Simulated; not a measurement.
# Predicting a coupling of Co4N from a short series in added charge

How does one exchange coupling of Co4N follow doping? One row of the series is withheld as a test of the fit.

Program: an electronic-structure code. Level of theory: PBEsol; plane-wave spin-polarised DFT, collinear, default PAW files, exchange couplings from one run's states. Results are calculated unless marked as measured.

In doubt: couplings from runs with rigid moments are approximate, which bears on exchange couplings and what follows from them; warnings of the run leave room for a lower electronic state (in some of the runs), so energies may not be the lowest and differences between runs may mislead.

### 1. The starting structure

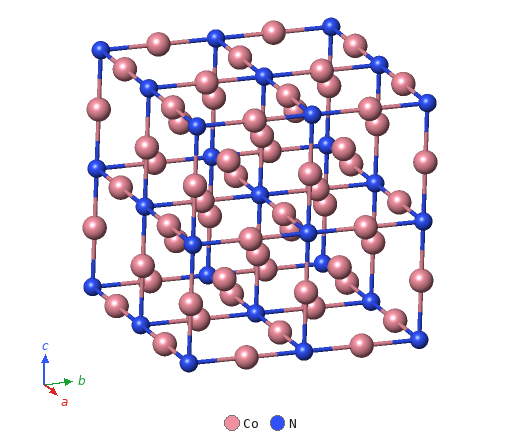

The starting structure, seen slightly off an axis (cobalt pink, nitrogen blue). 2×2×2 cells are drawn. Some periodic images of atoms are drawn too.

Coordinates:

```cif
data_structure
_symmetry_space_group_name_H-M 'P 1'
_symmetry_Int_Tables_number 1
_cell_length_a 3.7095
_cell_length_b 3.7095
_cell_length_c 3.7095
_cell_angle_alpha 90.000
_cell_angle_beta 90.000
_cell_angle_gamma 90.000
_cell_volume 51.05
loop_
_atom_site_label
_atom_site_type_symbol
_atom_site_fract_x
_atom_site_fract_y
_atom_site_fract_z
_atom_site_occupancy
Co1 Co 0.50000 0.00000 0.00000 1
Co2 Co 0.00000 0.50000 0.00000 1
Co3 Co 0.00000 0.00000 0.50000 1
Co4 Co 0.50000 0.50000 0.50000 1
N5 N 0.00000 0.00000 0.00000 1
```

### 2. The reference run

Input file input.yaml:

```yaml
crystal:
  lattice:
    - [3.7095306533, 0.0, 0.0]
    - [0.0, 3.7095306533, 0.0]
    - [0.0, 0.0, 3.7095306533]
  atoms:
    - { symbol: Co, position: [0.5, 0.0, 0.0], spin: 1.4 }
    - { symbol: Co, position: [0.0, 0.5, 0.0], spin: 1.4 }
    - { symbol: Co, position: [0.0, 0.0, 0.5], spin: 1.4 }
    - { symbol: Co, position: [0.5, 0.5, 0.5], spin: 2.0 }
    - { symbol: "N", position: [0.0, 0.0, 0.0] }
magnetization:
  spin_polarized: true
kpoints:
  mp_grid: { grid: [10, 10, 10] }
  band_path:
    path:
      - [0.0, 0.0, 0.0]
      - [0.0, 0.5, 0.0]
      - [0.5, 0.5, 0.0]
      - [0.0, 0.0, 0.0]
      - [0.5, 0.5, 0.5]
      - [0.0, 0.5, 0.0]
      - [0.5, 0.5, 0.5]
    npoints: 11
hamiltonian:
  xc: pbesol
scf:
  occupations: { method: fermi_dirac, width: 0.1 }
  lower_state_search: "off"
output:
  write_bands: true
  eigenstates:
    nscf_kmesh: { grid: [12, 12, 12] }
    top_band: c74
    exchange_couplings: { magnetic: [{ species: Co }], moments: rigid }
checkpoint:
  read: ground.run
```

On the command line:

```bash
$ dft run input.yaml --threads 4 --pin off --max-ram 8192MiB --backend cpu --events-out ev --progress --plain --runs-dir out
```

Numbers of over 12 decimals in the logs are rounded to 6 here.

The log of the run:

```text
[...]
k-point 0 ↑: bands = [... 33 lower, 16.1677, 16.1677, 16.1677, 16.3942, 16.5675, 16.5675, 16.5675, 19.3521, ... 7 higher]
  k-point 1 ↑: bands = [... 33 lower, 16.1678, 16.1823, 16.1823, 16.3548, 16.4686, 16.4686, 16.5675, 19.4317, ... 7 higher]
  k-point 2 ↑: bands = [... 33 lower, 16.1680, 16.1984, 16.1984, 16.2406, 16.2406, 16.2474, 16.5676, 19.6417, ... 7 higher]
  k-point 55 ↓: bands = [... 33 lower, 17.7131, 17.7131, 17.8757, 17.8757, 17.8757, 18.1758, 18.1758, 20.1355, ... 7 higher]
[key lines of the parts left out:]
SCF converged after 2 iterations
Magnetization: 6.2235 μB (39.6118 up, 33.3882 down)
Free energy (F): -20750.366928 eV
Fermi energy:    17.409688 eV
```

Run time: 58 s. Hardware: 4 threads of Arm Neoverse V2, shared host; peak memory 0.8 GiB; 3.8 min of CPU time.

The state is ferromagnetic, the couplings are taken by the formula for rigid moments, and E = −Σ J_ij e_i·e_j over ordered pairs of unit vectors. The series follows the Co–Co pairs at 2.62 Å that are the strongest in this run (other pairs at that distance have 9.36 to 9.36 meV and are not followed). The other runs add or remove electrons against a uniform background charge and converge the same order anew.

### 3. The series

| added electrons n (a cell) | J (meV) | mean-field temperature (K) | largest moment (μB) | cheapest rotation on the mesh | gap |
| --- | --- | --- | --- | --- | --- |
| -1 | 16.21 | 1293 | 2.22 | not negative | none |
| -0.4 | ? | ? | ? | ? | ? |
| 0 | 12.69 | 1142 | 1.95 | not negative | none |
| +0.4 | 11.28 | 1061 | 1.83 | not negative | none |

The cheapest rotation is the lowest energy of a small turn of the moments; a negative one marks a state that is not the lowest by its couplings. Wanted: J at added electrons n = -0.4.

### 4. The fit

J follows the band filling; over a short range a straight line is the first thing to try: |J| = a + b n.

| x = n | y = \|J\| | x − x̄ | y − ȳ | fit |
| --- | --- | --- | --- | --- |
| -1 | 16.21 | -0.8 | 2.82 | 16.21 |
| 0 | 12.69 | 0.200 | -0.703 | 12.69 |
| 0.4 | 11.28 | 0.6 | -2.11 | 11.28 |

With x̄ = -0.2000 and ȳ = 13.39, least squares gives b = Σ(x − x̄)(y − ȳ)/Σ(x − x̄)² = -3.521 and a = ȳ − b x̄ = 12.69. At x = -0.4 the line gives y = 14.10, so J = 14.1 meV.

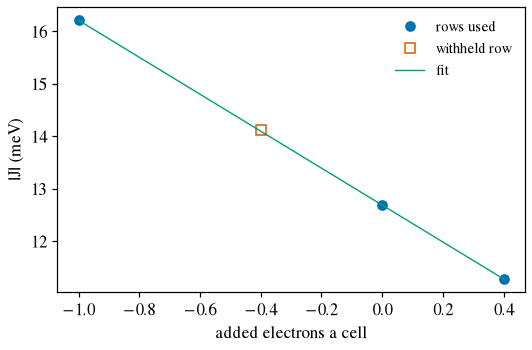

The straight-line fit, with the withheld run beside it.

### 5. What came out

- J predicted by the fit: 14.1 meV
- J of the withheld run: 14.1 meV
- mean-field temperature of the withheld run: 1213 K
- largest moment of the withheld run: 2.06 μB
- its cheapest rotation and gap: not negative, none

In words: The fit predicts 14.1 meV, and the withheld run gave 14.1 meV: a miss of under 1 %. The line holds the rows used within 1 % of J. The size of J changes by -3.5 meV for each added electron a cell.

Caveats: Couplings at rigid moments can miss size and sign. Doping is by a uniform background charge. Temperatures are mean-field values for classical spins, which lie above the model's own transition. Against total energies, these couplings put the other orders at 105 meV («antiferro q=(0,0,1/2) +−+−+−+−», self-consistent 94) and 152 meV («antiferro q=(0,1/2,1/2) +−+−+−+−», self-consistent 122) a magnetic atom above «ferro ++++» (free energies at a smearing of 0.1 eV; pairs out to 6.4 Å, the last 1 Å of which moves the sums by up to 1.2 meV; q in fractions of the reciprocal vectors of the smallest cell). The cell is a computed entry of a database, at its computed volume; whether it is the phase that this substance takes at low temperature was not checked, so the results belong to this structure alone. The program's own search for lower states was off in the run that this rests on.

[Logs and program files are shortened in this print: banners, set-up blocks, solver, clock and traceback lines can be left out without a mark of their own.]

[Logs are printed without paths, hosts, clocks, repeated set-up lines and the standing remarks that a program may print on its own settings, such as how far it seeks lower states.]

[Hosts, paths, dates, database ids (printed as entryN), source tags and the programs' standing remarks are cut or masked in the printed files.]

[Where a cell is said to come from a database of computed structures, the database is the Materials Project.]
